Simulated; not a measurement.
# Si₂SbH₆ radical: single points with varied inputs, part 2 of 2

Gaussian basis; the settings change from run to run. Earlier steps stand in the parts before.

### Step 7. revPBE/def2-mTZVPP

This run has atoms shaken by 0.08 Å, D4 dispersion, the search for lower states set to light.

in.yaml reads:

```yaml
crystal:
  periodic: [false, false, false]
  atoms:
    - {symbol: Si, position_ang: [-0.691096, 1.225752, -1.061938]}
    - {symbol: Sb, position_ang: [1.521678, 0.540941, -0.780443]}
    - {symbol: Si, position_ang: [0.890214, -1.296530, 1.207469]}
    - {symbol: H, position_ang: [-1.454217, 0.037088, -1.412953]}
    - {symbol: H, position_ang: [-0.874312, 2.378041, -2.189289]}
    - {symbol: H, position_ang: [-1.244558, 1.818290, 0.288345]}
    - {symbol: H, position_ang: [2.073352, -1.904150, 1.499317]}
    - {symbol: H, position_ang: [-0.052185, -2.196664, 0.561507]}
    - {symbol: H, position_ang: [-0.024327, -0.552192, 2.044685]}
basis:
  gaussian: {orbitals: def2-mTZVPP}
magnetization: {spin_polarized: true, initial_magnetization: 1}
hamiltonian: {xc: {name: revPBE}, dispersion: d4}
scf: {lower_state_search: light}
output: {forces: true}
```

Started as:

```console
> dft run in.yaml --threads 4 --pin off --events-out ev --progress --plain --max-ram 10444MiB
```

The program printed (excerpt; [...] marks lines left out):

```text
Functional definition: revPBE
  name "revPBE"
  cite "Zhang & Yang, Phys. Rev. Lett. 80, 890 (1998) doi:10.1103/PhysRevLett.80.890"
  cite "Perdew, Burke & Ernzerhof, Phys. Rev. Lett. 77, 3865 (1996) doi:10.1103/PhysRevLett.77.3865"
[...]
1208 factors; their error is unknown
[...]
mean field -22387.52677949 eV, -822.7264343355 hartree, gradient 1.7e-5 eV, S^2 0.753860; 0 other end points of the search recorded, 0 dependent functions left out
[...]
reference -22387.52684021 eV, -822.7264365671 hartree; 29, 28 occupied and 91, 92 virtual orbitals, 1208 factors
Total energy: -22388.10755908 eV, -822.7477775920 hartree
Atom 0 at    -0.691096     1.225752    -1.061938 Å, force    -2.922888     2.745254    -0.061465 eV/Å
Atom 1 at     1.521678     0.540941    -0.780443 Å, force     3.224128    -1.385973     0.868963 eV/Å
Atom 2 at     0.890214    -1.296530     1.207469 Å, force    -2.183868     2.234596    -2.658181 eV/Å
Atom 3 at    -1.454217     0.037088    -1.412953 Å, force    -0.686876    -0.484809    -0.254775 eV/Å
Atom 4 at    -0.874312     2.378041    -2.189289 Å, force     0.177645    -1.159720     1.039971 eV/Å
Atom 5 at    -1.244558     1.818290     0.288345 Å, force     0.199105    -0.378954    -0.919892 eV/Å
Atom 6 at     2.073352    -1.904150     1.499317 Å, force     2.455938    -1.232060     1.216638 eV/Å
Atom 7 at    -0.052185    -2.196664     0.561507 Å, force    -0.260334    -0.767208    -0.417868 eV/Å
Atom 8 at    -0.024327    -0.552192     2.044685 Å, force    -0.002850     0.428873     1.186608 eV/Å
Dipole moment:     0.052623    -0.159705     0.184644 e Å
```

It took 1.9 s on 4 threads of Arm Neoverse V1, shared host.

Largest force 4.102 eV/Å, dipole 1.20 D, ⟨S²⟩ 0.754.

### Step 8. PBE/def2-TZVP

Set apart from the defaults: charge -1, multiplicity 1.

in.yaml reads:

```yaml
crystal:
  periodic: [false, false, false]
  atoms:
    - {symbol: Si, position_ang: [-0.779323, 1.208108, -1.048850]}
    - {symbol: Sb, position_ang: [1.670360, 0.524983, -0.715147]}
    - {symbol: Si, position_ang: [0.873407, -1.194687, 1.013023]}
    - {symbol: H, position_ang: [-1.583351, 0.044243, -1.511506]}
    - {symbol: H, position_ang: [-0.874333, 2.288397, -2.066038]}
    - {symbol: H, position_ang: [-1.357899, 1.703855, 0.229686]}
    - {symbol: H, position_ang: [2.034649, -1.945140, 1.559886]}
    - {symbol: H, position_ang: [-0.067991, -2.161908, 0.385845]}
    - {symbol: H, position_ang: [0.172981, -0.514051, 2.136099]}
basis:
  gaussian: {orbitals: def2-TZVP}
total_charge: -1
hamiltonian: {xc: {name: PBE}}
```

The command is unchanged.

The program printed:

```text
Functional definition: PBE
  name "PBE"
  cite "Perdew, Burke & Ernzerhof, Phys. Rev. Lett. 77, 3865 (1996) doi:10.1103/PhysRevLett.77.3865"
  parent pbe
  parameter kappa = 0.804
  parameter beta = 0.06672455060314922
  exchange = pbe_x(kappa = kappa, mu = beta*pi^2/3)
  correlation = pbe_c(beta = beta)
1151 factors; their error is unknown
mean field evaluation 1: about -22383.0827 eV, gradient 1.7e1 eV
mean field evaluation 2: about -22383.9022 eV, gradient 7.6e0 eV
mean field evaluation 4: about -22384.1188 eV, gradient 9.0e-1 eV
mean field evaluation 8: about -22384.1202 eV, gradient 1.4e-2 eV
mean field evaluation 16: about -22384.1048 eV, gradient 1.4e-5 eV
mean field -22384.10476033 eV, -822.6006774509 hartree, gradient 1.4e-5 eV, S^2 0.000000; 0 other end points of the search recorded, 0 dependent functions left out
reference -22384.10480630 eV, -822.6006791405 hartree; 29, 29 occupied and 131, 131 virtual orbitals, 1151 factors
Total energy: -22384.10480630 eV, -822.6006791405 hartree
```

It took 1.3 s on 4 threads of Arm Neoverse V1, shared host.

### Step 9. wB97/def2-TZVP

Set apart from the defaults: finite nuclei.

Changes to in.yaml since step 8:

```diff
@@ -13,4 +13,5 @@
 basis:
-  gaussian: {orbitals: def2-TZVP}
-total_charge: -1
-hamiltonian: {xc: {name: PBE}}
+  gaussian: {orbitals: def2-TZVP, nuclear_model: gaussian}
+magnetization: {spin_polarized: true, initial_magnetization: 1}
+hamiltonian: {xc: {name: wB97}}
+output: {forces: true}
```

Launched as before.

The program printed (excerpt; [...] marks lines left out):

```text
Functional definition: wB97
  name "wB97"
  cite "Chai & Head-Gordon, J. Chem. Phys. 128, 084106 (2008) doi:10.1063/1.2834918"
  cite "Becke, J. Chem. Phys. 107, 8554 (1997) doi:10.1063/1.475007"
[...]
  # The coefficients of nought are those of the uniform gas.
[...]
      + integral(e_c_pw_opposite_spin*poly(b97_u_opposite, 1, cos1, cos2, cos3, cos4))
1151 factors; their error is unknown
449 factors; integrals over basis functions are off by at most 3.0e-5 eV
[...]
mean field -22391.39823243 eV, -822.8687076069 hartree, gradient 1.5e-5 eV, S^2 0.752521; 0 other end points of the search recorded, 0 dependent functions left out
[...]
reference -22391.39822079 eV, -822.8687071790 hartree; 29, 28 occupied and 131, 132 virtual orbitals, 1151 factors
Total energy: -22391.39822079 eV, -822.8687071790 hartree
Atom 0 at    -0.779323     1.208108    -1.048850 Å, force     0.044788     0.026594    -0.030886 eV/Å
Atom 1 at     1.670360     0.524983    -0.715147 Å, force    -0.199636    -0.063962     0.085485 eV/Å
Atom 2 at     0.873407    -1.194687     1.013023 Å, force     0.058689     0.006517    -0.013473 eV/Å
Atom 3 at    -1.583351     0.044243    -1.511506 Å, force     0.048067     0.048392     0.028160 eV/Å
Atom 4 at    -0.874333     2.288397    -2.066038 Å, force    -0.000586    -0.054548     0.052399 eV/Å
Atom 5 at    -1.357899     1.703855     0.229686 Å, force     0.037311    -0.031767    -0.055310 eV/Å
Atom 6 at     2.034649    -1.945140     1.559886 Å, force    -0.062264     0.035331    -0.024403 eV/Å
Atom 7 at    -0.067991    -2.161908     0.385845 Å, force     0.042703     0.056283     0.021163 eV/Å
Atom 8 at     0.172981    -0.514051     2.136099 Å, force     0.030927    -0.022841    -0.063136 eV/Å
Dipole moment:     0.025960     0.008257    -0.011187 e Å
```

Run time: 9.5 s. Hardware: 4 threads of Arm Neoverse V1, shared host; peak memory 0.47 GiB.

Largest force 0.226 eV/Å, dipole 0.14 D, ⟨S²⟩ 0.753.

### Step 10. B2PLYP/def2-SVPD

Set apart from the defaults: relativity set to scalar, high accuracy.

Changes to in.yaml since step 9:

```diff
@@ -13,5 +13,6 @@
 basis:
-  gaussian: {orbitals: def2-TZVP, nuclear_model: gaussian}
+  gaussian: {orbitals: def2-SVPD}
 magnetization: {spin_polarized: true, initial_magnetization: 1}
-hamiltonian: {xc: {name: wB97}}
+hamiltonian: {xc: {name: B2PLYP}, pseudopotentials: {relativity: scalar}}
+accuracy: high
 output: {forces: true}
```

The command is unchanged.

The program printed (excerpt; [...] marks lines left out):

```text
Functional definition: B2PLYP
  name "B2PLYP"
  cite "Grimme, J. Chem. Phys. 124, 034108 (2006) doi:10.1063/1.2148954"
  cite "Becke, Phys. Rev. A 38, 3098 (1988) doi:10.1103/PhysRevA.38.3098"
  cite "Lee, Yang & Parr, Phys. Rev. B 37, 785 (1988) doi:10.1103/PhysRevB.37.785"
[...]
2691 factors; integrals over basis functions are off by at most 3.8e-9 eV
[...]
mean field -22397.22806608 eV, -823.0829500418 hartree, gradient 2.7e-8 eV, S^2 0.755653; 0 other end points of the search recorded, 0 dependent functions left out
14 core orbitals not correlated: weight in the atoms' cores, before any rotation towards them, 1.000 or more for the frozen orbitals, at most 0.000 for the correlated occupied ones
reference -22397.22809726 eV, -823.0829511879 hartree; 15, 14 occupied and 99, 100 virtual orbitals, 2691 factors
second order -11.04025057 eV of doubles, -0.00000000 eV of singles
[...]
Total energy: -22400.20896492 eV, -823.1924960537 hartree
Relativity: scalar
Atom 0 at    -0.779323     1.208108    -1.048850 Å, force    -0.251564     0.116768    -0.078351 eV/Å
Atom 1 at     1.670360     0.524983    -0.715147 Å, force     0.291812     0.092914    -0.125627 eV/Å
Atom 2 at     0.873407    -1.194687     1.013023 Å, force    -0.029253    -0.206379     0.199012 eV/Å
Atom 3 at    -1.583351     0.044243    -1.511506 Å, force     0.000830     0.003060     0.004947 eV/Å
Atom 4 at    -0.874333     2.288397    -2.066038 Å, force    -0.002215    -0.005228     0.005607 eV/Å
Atom 5 at    -1.357899     1.703855     0.229686 Å, force    -0.000114    -0.005234    -0.003044 eV/Å
Atom 6 at     2.034649    -1.945140     1.559886 Å, force    -0.007512     0.002473    -0.001010 eV/Å
Atom 7 at    -0.067991    -2.161908     0.385845 Å, force    -0.000221     0.004546     0.003572 eV/Å
Atom 8 at     0.172981    -0.514051     2.136099 Å, force    -0.001764    -0.002919    -0.005106 eV/Å
Dipole moment:     0.029375     0.009360    -0.012638 e Å
```

Wall time 32 s (4 threads of Arm Neoverse V1, shared host); peak memory 1.1 GiB.

Largest force 0.331 eV/Å, dipole 0.16 D, ⟨S²⟩ 0.756.

### Step 11. All runs side by side

```
               level  charge  multiplicity  geometry  functions  energy (eV)   time
    SVWN5/def2-TZVPD       0             2   relaxed        196   -22316.651   12 s
CAM-B3LYP/def2-mTZVP       0             2   relaxed         98   -22390.155  1.8 s
   wB97X-V/def2-SVPD       1             1    shaken        128   -22370.486    8 s
   revPBE/def2-mTZVP       0             2   relaxed         98   -22388.414  1.6 s
     wB97/def2-TZVPP       0             2    shaken        218   -22390.488   11 s
  revPBE/def2-mTZVPP       0             2    shaken        120   -22388.108  1.9 s
       PBE/def2-TZVP      -1             1   relaxed        160   -22384.105  1.3 s
      wB97/def2-TZVP       0             2   relaxed        160   -22391.398  9.5 s
    B2PLYP/def2-SVPD       0             2   relaxed        128   -22400.209   32 s
```

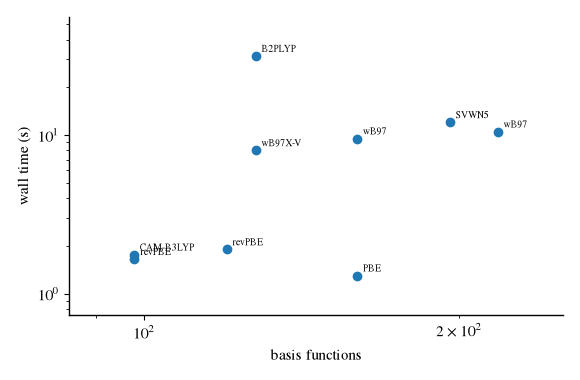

Wall time against the number of basis functions (shared host).

### Step 12. Outcome

This closing draws on all 2 parts.

| quantity | value |
| --- | --- |
| runs | 9 |
| quickest | PBE/def2-TZVP, 1.3 s |
| slowest | B2PLYP/def2-SVPD, 32 s |
| spread of total energies, same state and geometry | 83.6 eV |
| dipole, same state and geometry | 0.14 to 0.28 D |

What this shows: B2PLYP/def2-SVPD took 24 times as long as PBE/def2-TZVP. The jobs differ in tasks and options as well as level. Total energies at one charge and spin differ by 84 eV between levels, so only differences within one level mean anything. Some of these runs are scalar-relativistic and others not, which shifts the totals of all-electron atoms past neon by several eV an atom and more; core potentials, where a basis has them, take the core out of the total altogether. At the PBE0-D4/def2-TZVP geometry and in the same state, the sound runs without point charges leave forces up to 0.51 eV/Å (revPBE/def2-mTZVP), against 4.1 eV/Å where the atoms were moved.
